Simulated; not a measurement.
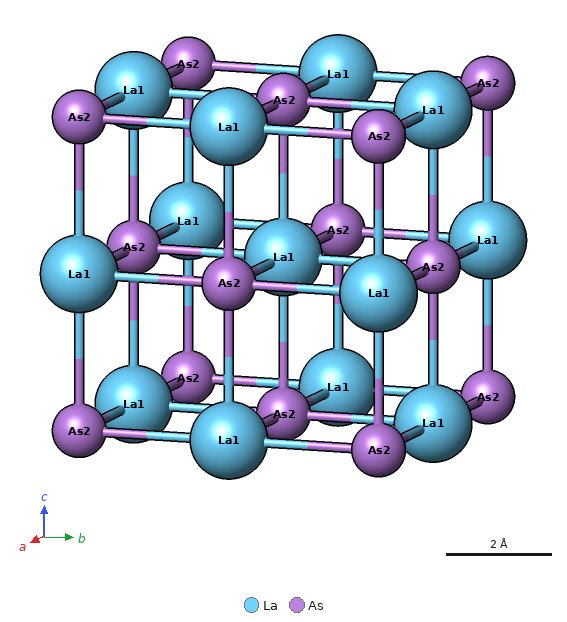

The structure (ball-and-stick view of the cell 4 times as large as that of the calculation, set on its symmetry axes, seen slightly off an axis; atoms are numbered from 1 in the order of the input).

## Run report: LaAs, single-point calculation

- system: LaAs (2 atoms in the cell)
- method: DFT, PBEsol, all-electron LAPW, scalar-relativistic; levels and slopes on a fine mesh, independent-particle optical spectra, no spin polarisation

The structure derives from an entry of the Crystallography Open Database. Figures and captions count atoms from 1; the log counts them from 0 in places.

## The program's output
```
LAPW: plane waves up to 6.744 Å⁻¹, error target 1.0e-3 eV per atom; small_component_spin mean_spin; As in spheres of 1.509 Å, 23 of its electrons in bands, Dirac shells []; La in spheres of 1.547 Å, 29 of its electrons in bands, Dirac shells [] (how accurate: hamiltonian.pseudopotentials.lapw.basis_error, Limitations)
Engine: dft, aarch64-unknown-linux-gnu
Pseudopotentials: kind: all_electron
Pseudopotential: La, LAPW, valence charge 29, lapw/all_electron/scalar/gaussian/La, Koelling and Harmon's equation, gaussian nucleus
Pseudopotential: As, LAPW, valence charge 23, lapw/all_electron/scalar/gaussian/As, Koelling and Harmon's equation, gaussian nucleus
Functional definition: PBEsol
  exchange = pbesol_x
  correlation = pbesol_c
Crystal: 2 atoms, lattice volume = 57.061 Å³
Basis set: ecut = 173.27635588183267 eV, 307 PW (Γ), exchange–correlation at level 2
Bands: 32, of which v1, the nominal top of the filled ones, is band 26 counted from 1 (25 counted from 0)
Symmetry: 48 space group operations
Space group: Fm-3m (ITA 225), of the structure as read, at distance tolerance 3.8e-5 Å
k-points: 47 of 1000
Non-local potential: La, projectors of the file, none
Non-local potential: As, projectors of the file, none
Initial density: superposition of atomic densities (chi_scale 0.1, normalization cell, long waves kept (reshape's long-wave potential 0.00 eV rms))
Initial wavefunctions: plane waves of lowest kinetic energy (no species holds an atomic orbital)
Functional: x = pbesol(κ = 0.804, μ = 0.12345679012345678), c = pbesol(β = 0.046)
iter 1 solved again at ethr=1.36e-3 eV; its pass at ethr=1.00e-1 eV (dr2=7.06e-1 eV) is discarded
SCF iter   1: F=—  HF=-292503.491655 eV  |F-HF|=—  |Δ(HF+E_count)|=         —  Δρ=2.39e-2  dr2=7.06e-1  ethr=1.36e-3  ⟨swp⟩=2.0  Hψ=9479  notcnv=0
preconditioner: auto → Kerker (q_TF=auto, 2.686 Å⁻¹)  [metal: Δε(μ)=0.075 eV  Ē_g=11.327 eV  σ=0.050 eV  W_gap=0.36  n_scr=14 (ndim 8)  ℏωp=18.4 eV  f_vac=0.000  D(μ)=0.08/eV (n_scr^D=0)]
SCF iter   2: F=—  HF=-292503.358699 eV  |F-HF|=—  |Δ(HF+E_count)|=   1.33e-1  Δρ=1.56e-2  dr2=3.08e-1  ethr=1.36e-3  ⟨swp⟩=2.0  Hψ=4686  notcnv=0
preconditioner: auto → none  [insulator: Δε(μ)=0.115 eV  Ē_g=11.250 eV  σ=0.050 eV  W_gap=0.52  n_scr=14 (ndim 8)  ℏωp=18.4 eV  f_vac=0.000  D(μ)=0.15/eV (n_scr^D=0)  ε∞_Penn≈3.7]
iter 3 solved again at ethr=1.01e-5 eV; its pass at ethr=5.92e-4 eV (dr2=5.25e-3 eV) is discarded
SCF iter   3: F=—  HF=-292503.318145 eV  |F-HF|=—  |Δ(HF+E_count)|=   4.06e-2  Δρ=2.72e-3  dr2=5.25e-3  ethr=1.01e-5  ⟨swp⟩=2.0  Hψ=7808  notcnv=0
SCF iter   4: F=—  HF=-292503.325196 eV  |F-HF|=—  |Δ(HF+E_count)|=         —  Δρ=2.95e-3  dr2=1.26e-2  ethr=1.01e-5  ⟨swp⟩=3.0  Hψ=5045  notcnv=0
the basis was enlarged: its passes take 140.8 KiB over the memory plan, 1 of 1 planned eigensolver slots
SCF iter   5: F=—  HF=-292503.315355 eV  |F-HF|=—  |Δ(HF+E_count)|=   9.84e-3  Δρ=1.70e-3  dr2=4.12e-3  ethr=1.01e-5  ⟨swp⟩=2.0  Hψ=4613  notcnv=0
SCF iter   6: F=—  HF=-292503.312531 eV  |F-HF|=—  |Δ(HF+E_count)|=   2.82e-3  Δρ=3.93e-4  dr2=2.19e-4  ethr=7.93e-6  ⟨swp⟩=2.0  Hψ=4585  notcnv=0
SCF iter   7: F=—  HF=-292503.312380 eV  |F-HF|=—  |Δ(HF+E_count)|=   1.51e-4  Δρ=5.38e-5  dr2=4.02e-6  ethr=4.20e-7  ⟨swp⟩=2.0  Hψ=4612  notcnv=0
SCF iter   8: F=—  HF=-292503.312377 eV  |F-HF|=—  |Δ(HF+E_count)|=   3.31e-6  Δρ=5.66e-6  dr2=3.32e-8  ethr=7.74e-9  ⟨swp⟩=2.1  Hψ=4614  notcnv=0
SCF iter   9: F=—  HF=-292503.312377 eV  |F-HF|=—  |Δ(HF+E_count)|=   3.49e-9  Δρ=4.52e-7  dr2=2.01e-10  ethr=6.38e-11  ⟨swp⟩=2.8  Hψ=4685  notcnv=0
SCF iter  10: F=-292503.312377 eV  HF=-292503.312377 eV  |F-HF|=3.49e-10  |Δ(HF+E_count)|=  6.40e-10  Δρ=3.18e-8  dr2=7.77e-13  ethr=5.41e-12 (applied; sched 1.00e-12)  ⟨swp⟩=2.0  Hψ=4611  notcnv=0
SCF 1 converged in 10 iterations: F = -292503.312377 eV  dr2 = 7.77e-13
```

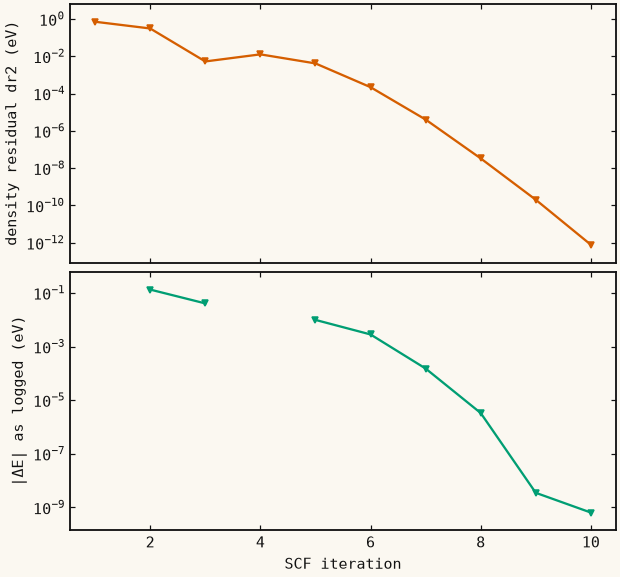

Convergence of the self-consistent field: density residual dr2 and size of the energy change against the SCF iteration. The residual comes down, with one marked jump up, by a factor of about 2.5, at step 4.

```
NSCF: frozen V_eff on 145 k-points
the basis was enlarged: its passes take 7.9 MiB over the memory plan, 1 of 1 planned eigensolver slots
NSCF: frozen V_eff on 145 k-points
SCF converged after 10 iterations
Free energy (F): -292503.312377 eV
Harris-Foulkes:  -292503.312377 eV  (|F-HF|=3.49e-10)
Internal energy: -292503.310587 eV  (E = F + TS)
E sigma→0 (E₀):  -292503.311482 eV
Entropy (-TS):   -0.001790 eV (-0.895 meV/atom)
Fermi energy:    12.265141 eV
--- Per-component energies (eV) ---
  E_band       = -3643.815451
  E_kinetic    = 309563.853575
  E_xc         = -7699.841423
  E_electrostatic = -594367.322739  (all electrons and nuclei)
  E_smearing   = -0.001790  (= −TS)
  E_closure    = 0.000000  (closes the sum)
  E_atoms      = -292489.817313  (free atoms, spherical and without spin; not in F)
  Σ components = -292503.312377   (vs F -292503.312377, Δ=0.00e0)
  Basis errors (estimates in eV, not in F): energy 3.8e-4 per atom: plane waves 3.4e-4 (1.9e-4 summed), levels above the bands 3.9e-26, relativity 2.0e-9, radial functions 4.1e-5, core shells 8.5e-11; eigenvalues (radial functions only) 1.4e-6; not estimated: angular momenta, meshes, grids; target (lapw.basis_error) 1.0e-3; muffin-tin radii As 1.509 Å, La 1.547 Å
--- Forces (eV/Å), atoms counted from 1 ---
  atom   1  La     0.00000000    -0.00000000    -0.00000000
  atom   2  As    -0.00000000     0.00000000    -0.00000000
  max |Σ_I F_I| component: 9.37e-31 eV/Å
--- Stress (GPa, compression-positive) ---
       -0.016453       0.000000      -0.000000
        0.000000      -0.016453       0.000000
       -0.000000       0.000000      -0.016453
  P = ⅓ Tr σ = -0.0165 GPa (-0.165 kbar)
--- Band table (eV; the first three rows and the last of 47) ---
  k-point 0: bands = ["-246.0680", "-179.7545", "-179.7545", "-179.7545", "-170.9013", "-114.4618", "-114.4618", "-114.4618", "-83.9095", "-83.9095", "-83.9095", "-83.8881", "-83.8881", "-21.7243", "-21.7243", "-21.7121", "-21.7121", "-21.7121", "-19.6500", "-3.1939", "-3.1939", "-3.1939", "2.3549", "12.4012", "12.4012", "12.4012", "13.9111", "13.9111", "13.9111", "14.6996", "14.8451", "14.8451"]
  k-point 1: bands = ["-246.0680", "-179.7545", "-179.7545", "-179.7545", "-170.9013", "-114.4618", "-114.4618", "-114.4618", "-83.9095", "-83.9095", "-83.9095", "-83.8881", "-83.8881", "-21.7243", "-21.7243", "-21.7120", "-21.7120", "-21.7120", "-19.6459", "-3.2665", "-3.1973", "-3.1973", "2.4856", "11.8602", "12.0837", "12.0837", "13.9106", "14.0466", "14.0466", "14.8425", "14.9620", "14.9620"]
  k-point 2: bands = ["-246.0680", "-179.7545", "-179.7545", "-179.7545", "-170.9013", "-114.4618", "-114.4618", "-114.4618", "-83.9095", "-83.9095", "-83.9095", "-83.8881", "-83.8881", "-21.7244", "-21.7244", "-21.7120", "-21.7119", "-21.7119", "-19.6354", "-3.4453", "-3.2062", "-3.2062", "2.8264", "10.8642", "11.4987", "11.4987", "13.9469", "14.3564", "14.3564", "15.0364", "15.0608", "15.0608"]
  k-point 46: bands = ["-246.0680", "-179.7545", "-179.7545", "-179.7545", "-170.9013", "-114.4618", "-114.4618", "-114.4618", "-83.9095", "-83.9095", "-83.9095", "-83.8881", "-83.8881", "-21.7286", "-21.7243", "-21.7120", "-21.7117", "-21.7113", "-19.5887", "-3.5550", "-3.4703", "-3.4265", "3.0651", "10.6397", "11.1253", "11.2009", "13.9428", "14.6519", "15.0148", "15.0419", "15.0959", "15.1713"]
--- Fermi surface from the table of eigenstates, both spin states counted (twice the sheets' area in a run without spin) ---
  How far the three rows differ hints at the mesh's error and does not bound it.
  reading                E - E_F (eV)   area (Å⁻²)  resistivity times mean free path along x, y, z (Ω·m²), under one mean free path over the surface
  by tetrahedra                0.0277        1.508  2.0269e-14  2.0269e-14  2.0269e-14
  by the states' slopes        0.0342        2.178  1.4035e-14  1.4035e-14  1.4035e-14
  on every second point  not read: on its mesh, or on one of the eight of every second point, the electrons fill whole bands (an insulator's do; a metal wants a denser output.eigenstates.nscf_kmesh)
```

The run was set up as follows.

## Input file
```yaml
crystal:
  lattice:
    - [0.0, 3.05563938607, 3.05563938607]
    - [3.05563938607, 0.0, 3.05563938607]
    - [3.05563938607, 3.05563938607, 0.0]
  atoms:
    - { symbol: La, position: [0.5, 0.5, 0.5] }
    - { symbol: As, position: [0.0, 0.0, 0.0] }
kpoints:
  mp_grid: { grid: [10, 10, 10] }
scf:
  occupations: { method: fermi_dirac, width: 0.05 }
hamiltonian:
  xc: pbesol
  pseudopotentials: { kind: all_electron, lapw: { basis_error: 0.001 } }
output:
  forces: true
  stress: true
  eigenvalues: true
  eigenstates:
    nscf_kmesh: { grid: [16, 16, 16] }
    de_dk: true
    e_range: [-14, 14]
  optics:
    e_range: [0, 25]
    de: 0.2
    sigma: 0.1
    bands: { spectra_wanted_up_to: 25 }
    nscf_kmesh: { grid: [16, 16, 16] }
    drude_damping: 0.03
checkpoint:
  write: ck
  write_wavefunctions: false
```

Launched with:
```bash
dft run input.yaml --threads 1 --pin off --max-ram 3072MiB --backend cpu --events-out ev --progress --plain --runs-dir out
```

## Key numbers

```json
{"quantity": "outcome", "value": "converged"}
{"quantity": "space group (tolerance 0.01 Å)", "value": "Fm-3m (225)"}
{"quantity": "electrons in bands (core shells apart)", "value": "52"}
{"quantity": "free energy", "value": "−292503.3124 eV"}
{"quantity": "Fermi energy", "value": "12.265 eV"}
{"quantity": "pressure", "value": "−0.02 GPa"}
{"quantity": "largest force (length of the vector)", "value": "under 0.001 eV/Å"}
{"quantity": "hardware", "value": "1 thread of Arm Neoverse V2, 112 GiB of memory available, shared host"}
{"quantity": "wall time", "value": "2.4 min"}
{"quantity": "peak memory", "value": "0.47 GiB"}
```

## Notes

Warnings of the run: the optical spectrum is taken on partly filled bands.
